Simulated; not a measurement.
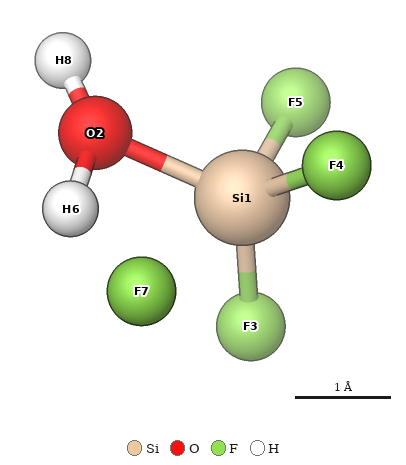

Fig. 1: The starting structure (ball-and-stick view, seen at a tilt; atoms are numbered from 1 in the order of the input). Bond lengths as drawn: F–Si 1.58 to 1.60 Å, H–O 0.96 to 1.17 Å and O–Si 1.69 Å.

## SiH₂OF₄: geometry relaxation

System: SiH₂OF₄.
Method: RKS PBE0-D4/def2-SVP.

The input holds or restrains some coordinates. Figures and captions count atoms from 1; the log counts them from 0 in places.

**The input**
```yaml
crystal:
  periodic: [false, false, false]
  atoms:
    - {symbol: Si, position_ang: [-0.435500, 0.178700, -0.395300]}
    - {symbol: O, position_ang: [0.413600, -0.559500, 0.870800]}
    - {symbol: F, position_ang: [-0.195100, -0.434800, -1.829500]}
    - {symbol: F, position_ang: [-0.803400, 1.699700, -0.188900]}
    - {symbol: F, position_ang: [-1.861300, -0.477300, -0.067700]}
    - {symbol: H, position_ang: [1.374000, -0.001700, 0.510900]}
    - {symbol: F, position_ang: [1.440600, 0.750800, -0.441100]}
    - {symbol: H, position_ang: [0.067200, -1.155900, 1.540800]}
basis:
  gaussian: {orbitals: def2-SVP}
hamiltonian: {xc: pbe0, dispersion: d4}
relax: {f_tol: 0.04, max_steps: 150, escape_saddle: false, constraints: [{distance: [0, 6]}, {distance: [1, 5]}, {distance: [0, 1]}, {distance: [5, 6]}]}
```

Run as:
```bash
dft run in.yaml --threads 8 --pin off --events-out ev --progress --plain --max-ram 19148MiB
```

**The program's output**
```
Functional definition: PBE0
  name "PBE0"
  cite "Adamo & Barone, J. Chem. Phys. 110, 6158 (1999) doi:10.1063/1.478522"
  cite "Perdew, Burke & Ernzerhof, Phys. Rev. Lett. 77, 3865 (1996) doi:10.1103/PhysRevLett.77.3865"
  parent pbe
  parameter a = 0.25
  parameter kappa = 0.804
  parameter beta = 0.06672455060314922
  exchange = (1 - a)*pbe_x(kappa = kappa, mu = beta*pi^2/3) + a*exact_x
  correlation = pbe_c(beta = beta)
972 factors; integrals over basis functions are off by at most 3.5e-4 eV
mean field evaluation 1: about -20796.1301 eV, gradient 6.2e1 eV
mean field evaluation 2: about -20792.8713 eV, gradient 7.8e1 eV
mean field evaluation 4: about -20801.9710 eV, gradient 1.2e0 eV
mean field evaluation 8: about -20801.9815 eV, gradient 3.3e-2 eV
mean field -20801.98147423 eV, -764.4587190886 hartree, gradient 2.7e-5 eV, S^2 0.000000; 0 other end points of the search recorded, 0 dependent functions left out
the calculation of the forces begins
reference -20801.98149392 eV, -764.4587198119 hartree; 30, 30 occupied and 68, 68 virtual orbitals, 972 factors
relax step   1: F+E_penalty+E_count = -20802.10111432 eV  Δ(F+E_penalty+E_count) = +0.000e0 eV  max|allowed force component| = 8.313e-1 eV/Å  Δτ_max = 0.0000 Å  (23 SCF iters, accepted)
  distance Si 0 - F 6 held at 1.961924 Å   reaction = +6.0484e-1 eV/Å
  distance O 1 - H 5 held at 1.167492 Å   reaction = -2.8416e-1 eV/Å
  distance Si 0 - O 1 held at 1.693788 Å   reaction = -6.6407e-1 eV/Å
  distance H 5 - F 6 held at 1.215317 Å   reaction = +8.9699e-1 eV/Å
these checks for a lower state are left out or cut short: starts, cluster_reference, orbital_swaps, neighbouring_geometries, increment
972 factors; integrals over basis functions are off by at most 3.6e-4 eV
mean field evaluation 16: about -20801.9934 eV, gradient 2.8e-3 eV
mean field -20802.00187656 eV, -764.4594688603 hartree, gradient 9.2e-6 eV, S^2 0.000000; 0 other end points of the search recorded, 0 dependent functions left out
the calculation of the forces begins
reference -20802.00189621 eV, -764.4594695823 hartree; 30, 30 occupied and 68, 68 virtual orbitals, 972 factors
relax step   2: F+E_penalty+E_count = -20802.12135679 eV  Δ(F+E_penalty+E_count) = -2.024e-2 eV  max|allowed force component| = 4.630e-1 eV/Å  Δτ_max = 0.0138 Å  (28 SCF iters, accepted)
  distance Si 0 - F 6 held at 1.961924 Å   reaction = +5.5922e-1 eV/Å
  distance O 1 - H 5 held at 1.167492 Å   reaction = -2.5246e-1 eV/Å
  distance Si 0 - O 1 held at 1.693788 Å   reaction = -8.2346e-1 eV/Å
  distance H 5 - F 6 held at 1.215317 Å   reaction = +8.9543e-1 eV/Å
these checks for a lower state are left out or cut short: starts, cluster_reference, orbital_swaps, neighbouring_geometries, increment
972 factors; integrals over basis functions are off by at most 3.7e-4 eV
mean field -20802.01516066 eV, -764.4599570420 hartree, gradient 9.9e-6 eV, S^2 0.000000; 0 other end points of the search recorded, 0 dependent functions left out
the calculation of the forces begins
reference -20802.01518025 eV, -764.4599577617 hartree; 30, 30 occupied and 68, 68 virtual orbitals, 972 factors
relax step   3: F+E_penalty+E_count = -20802.13440425 eV  Δ(F+E_penalty+E_count) = -1.305e-2 eV  max|allowed force component| = 1.033e-1 eV/Å  Δτ_max = 0.0245 Å  (29 SCF iters, accepted)
  distance Si 0 - F 6 held at 1.961924 Å   reaction = +4.7397e-1 eV/Å
  distance O 1 - H 5 held at 1.167492 Å   reaction = -1.6776e-1 eV/Å
  distance Si 0 - O 1 held at 1.693788 Å   reaction = -1.0381e0 eV/Å
  distance H 5 - F 6 held at 1.215317 Å   reaction = +8.8683e-1 eV/Å
these checks for a lower state are left out or cut short: starts, cluster_reference, orbital_swaps, neighbouring_geometries, increment
972 factors; integrals over basis functions are off by at most 3.7e-4 eV
mean field evaluation 32: about -20802.0146 eV, gradient 1.7e-5 eV
mean field -20802.01461395 eV, -764.4599369507 hartree, gradient 1.1e-5 eV, S^2 0.000000; 0 other end points of the search recorded, 0 dependent functions left out
the calculation of the forces begins
reference -20802.01463351 eV, -764.4599376694 hartree; 30, 30 occupied and 68, 68 virtual orbitals, 972 factors
relax step   4: F+E_penalty+E_count = -20802.13377494 eV  Δ(F+E_penalty+E_count) = +6.293e-4 eV  max|allowed force component| = 1.432e-1 eV/Å  Δτ_max = 0.0543 Å  (28 SCF iters, rejected (line search))
  distance Si 0 - F 6 held at 1.961924 Å   reaction = +5.1626e-1 eV/Å
  distance O 1 - H 5 held at 1.167492 Å   reaction = -1.7305e-1 eV/Å
  distance Si 0 - O 1 held at 1.693788 Å   reaction = -1.1725e0 eV/Å
  distance H 5 - F 6 held at 1.215317 Å   reaction = +9.4890e-1 eV/Å
these checks for a lower state are left out or cut short: starts, cluster_reference, orbital_swaps, neighbouring_geometries, increment
972 factors; integrals over basis functions are off by at most 3.7e-4 eV
mean field -20802.01849903 eV, -764.4600797247 hartree, gradient 1.0e-5 eV, S^2 0.000000; 0 other end points of the search recorded, 0 dependent functions left out
the calculation of the forces begins
reference -20802.01851860 eV, -764.4600804439 hartree; 30, 30 occupied and 68, 68 virtual orbitals, 972 factors
relax step   5: F+E_penalty+E_count = -20802.13772117 eV  Δ(F+E_penalty+E_count) = -3.317e-3 eV  max|allowed force component| = 1.381e-2 eV/Å  Δτ_max = 0.0271 Å  (29 SCF iters, accepted)
```

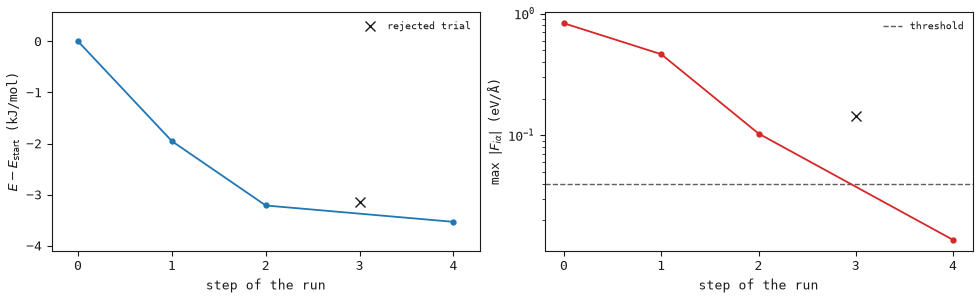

Fig. 2: Progress of the restrained relaxation, step by step (the first geometry is step 0 here and step 1 in the log).

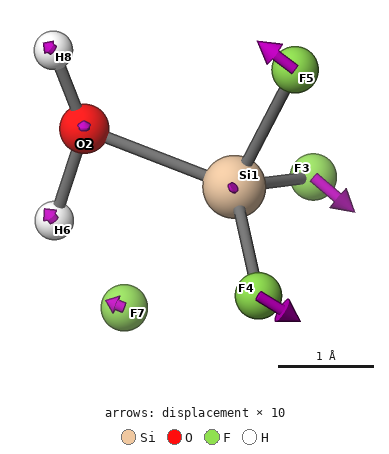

Fig. 3: The starting structure with the displacements as pink arrows, magnified 10 times (ball-and-stick view, seen at a tilt). The two geometries are laid on each other by the best rigid fit. The atom that moves furthest after the best rigid fit is F3 (0.058 Å). By element the largest moves are F 0.058 Å, H 0.018 Å, O 0.011 Å, Si 0.008 Å. Distances before and after: Si1–F3 1.578 → 1.598 Å, Si1–F5 1.603 → 1.621 Å. Among the angles that change: F3–Si1–F4 121.9° → 118.2°, O2–Si1–F5 96.6° → 94.3°, O2–Si1–F3 115.7° → 117.9°. The energy falls by 3.53 kJ/mol in 4 geometry steps. The largest force component goes from 0.83 to 0.014 eV/Å. The line search rejected the trial step at point 3 (counted from 0) and went back. (Atoms are counted from 1 in the order of the input.)

```
  distance Si 0 - F 6 held at 1.961924 Å   reaction = +4.8911e-1 eV/Å
  distance O 1 - H 5 held at 1.167492 Å   reaction = -1.4695e-1 eV/Å
  distance Si 0 - O 1 held at 1.693788 Å   reaction = -1.0881e0 eV/Å
  distance H 5 - F 6 held at 1.215317 Å   reaction = +8.9092e-1 eV/Å
972 factors; integrals over basis functions are off by at most 3.7e-4 eV
mean field -20802.01849903 eV, -764.4600797247 hartree, gradient 1.0e-5 eV, S^2 0.000000; 1 other end points of the search recorded, 0 dependent functions left out
the calculation of the forces begins
reference -20802.01851860 eV, -764.4600804439 hartree; 30, 30 occupied and 68, 68 virtual orbitals, 972 factors
Total energy: -20802.13774074 eV, -764.4644617768 hartree
Atom 0 at    -0.427213     0.179963    -0.395187 Å, force    -0.062206     0.613356    -0.818704 eV/Å
Atom 1 at     0.406771    -0.565404     0.876748 Å, force     0.413713    -0.554943     0.870152 eV/Å
Atom 2 at    -0.210842    -0.395756    -1.869969 Å, force    -0.006381     0.013811     0.003129 eV/Å
Atom 3 at    -0.813882     1.722450    -0.237126 Å, force    -0.000430    -0.007123    -0.012807 eV/Å
Atom 4 at    -1.849279    -0.506933    -0.027543 Å, force     0.000777    -0.000509     0.001171 eV/Å
Atom 5 at     1.372899    -0.012155     0.525253 Å, force     0.174042     0.619208    -0.741130 eV/Å
Atom 6 at     1.452762     0.740232    -0.425815 Å, force    -0.523739    -0.691897     0.707003 eV/Å
Atom 7 at     0.068884    -1.162397     1.553640 Å, force     0.004225     0.008098    -0.008814 eV/Å
Dipole moment:     0.280121    -0.495824     0.758581 e Å
```

**Trajectory as extended XYZ (Å, eV, eV/Å), 5 frames, from step=1 to step=5**
```
8
Properties=species:S:1:pos:R:3:forces:R:3 step=1 energy=-20802.10111
Si   -0.4355    0.1787   -0.3953    0.5423   0.4008  -0.3275
O     0.4136   -0.5595    0.8708    0.1956  -0.5940   0.8409
F    -0.1951   -0.4348   -1.8295    0.1035  -0.2001  -0.8211
F    -0.8034    1.6997   -0.1889   -0.1885   0.8313  -0.0241
F    -1.8613   -0.4773   -0.0677   -0.5155  -0.3558   0.2708
H     1.3740   -0.0017    0.5109    0.1844   0.6804  -0.8086
F     1.4406    0.7508   -0.4411   -0.3653  -0.6944   0.7617
H     0.0672   -1.1559    1.5408    0.0436  -0.0681   0.1079
8
Properties=species:S:1:pos:R:3:forces:R:3 step=2 energy=-20802.12136
Si   -0.4325    0.1802   -0.3964    0.2893   0.4712  -0.5127
O     0.4108   -0.5611    0.8718    0.2541  -0.5859   0.8540
F    -0.1952   -0.4319   -1.8414    0.0348  -0.0589  -0.4630
F    -0.8054    1.7098   -0.1945   -0.1081   0.4507  -0.0674
F    -1.8595   -0.4855   -0.0568   -0.2871  -0.2059   0.1605
H     1.3712   -0.0029    0.5122    0.2085   0.6538  -0.7698
F     1.4444    0.7498   -0.4391   -0.4437  -0.7110   0.7590
H     0.0664   -1.1584    1.5441    0.0521  -0.0139   0.0396
8
Properties=species:S:1:pos:R:3:forces:R:3 step=3 energy=-20802.13440
Si   -0.4280    0.1821   -0.3978   -0.0764   0.5598  -0.7555
O     0.4069   -0.5632    0.8736    0.3780  -0.5539   0.8561
F    -0.2006   -0.4196   -1.8619   -0.0340   0.1033   0.0174
F    -0.8111    1.7238   -0.2119    0.0096  -0.0465  -0.0966
F    -1.8555   -0.4999   -0.0375    0.0381   0.0116  -0.0025
H     1.3705   -0.0079    0.5184    0.1966   0.6165  -0.7261
F     1.4510    0.7455   -0.4319   -0.5363  -0.7036   0.7142
H     0.0670   -1.1608    1.5490    0.0244   0.0128  -0.0070
8
Properties=species:S:1:pos:R:3:forces:R:3 step=4 energy=-20802.13377 accepted=F
Si   -0.4258    0.1739   -0.3869   -0.0949   0.7755  -1.0325
O     0.4108   -0.5698    0.8842    0.3553  -0.5272   0.8113
F    -0.2205   -0.3707   -1.8747    0.0321  -0.1072   0.0116
F    -0.8153    1.7187   -0.2645   -0.0035   0.0190   0.1099
F    -1.8495   -0.5085   -0.0251    0.0047  -0.0538   0.0696
H     1.3742   -0.0144    0.5288    0.2283   0.6542  -0.7656
F     1.4530    0.7379   -0.4224   -0.5244  -0.7514   0.7824
H     0.0732   -1.1671    1.5606    0.0025  -0.0090   0.0134
8
Properties=species:S:1:pos:R:3:forces:R:3 step=5 energy=-20802.13772
Si   -0.4272    0.1800   -0.3952   -0.0622   0.6134  -0.8187
O     0.4068   -0.5654    0.8767    0.4137  -0.5549   0.8702
F    -0.2108   -0.3958   -1.8700   -0.0064   0.0138   0.0031
F    -0.8139    1.7225   -0.2371   -0.0004  -0.0071  -0.0128
F    -1.8493   -0.5069   -0.0275    0.0008  -0.0005   0.0012
H     1.3729   -0.0122    0.5253    0.1740   0.6192  -0.7411
F     1.4528    0.7402   -0.4258   -0.5237  -0.6919   0.7070
H     0.0689   -1.1624    1.5536    0.0042   0.0081  -0.0088
```

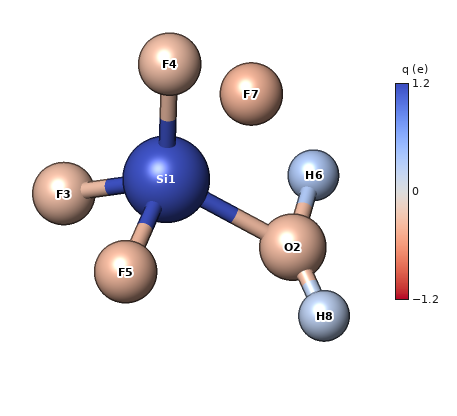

Fig. 4: Mulliken charges, as the colour of each atom (ball-and-stick view, seen at a tilt; atoms are numbered from 1 in the order of the input; Mulliken charges depend strongly on the basis). By element: Si +1.16, O −0.34, F −0.39 to −0.32 and H +0.24 to +0.33 e.

**Key numbers**

| quantity | value |
| --- | --- |
| outcome | converged under the restraints of the input |
| total energy | −20802.1377 eV |
| mean-field energy | −20802.0185 eV |
| dispersion energy | −0.1192 eV |
| SCF solution under orbital rotations | stable |
| largest force (length of the vector) at the end, held atoms and coordinates included | 1.119 eV/Å |
| dipole moment | 4.56 D |
| hardware | 8 threads of Arm Neoverse V1, 23 GiB of memory available, shared host |
| wall time | 4.5 s (CPU time 29 s) |
| peak memory | 0.22 GiB |
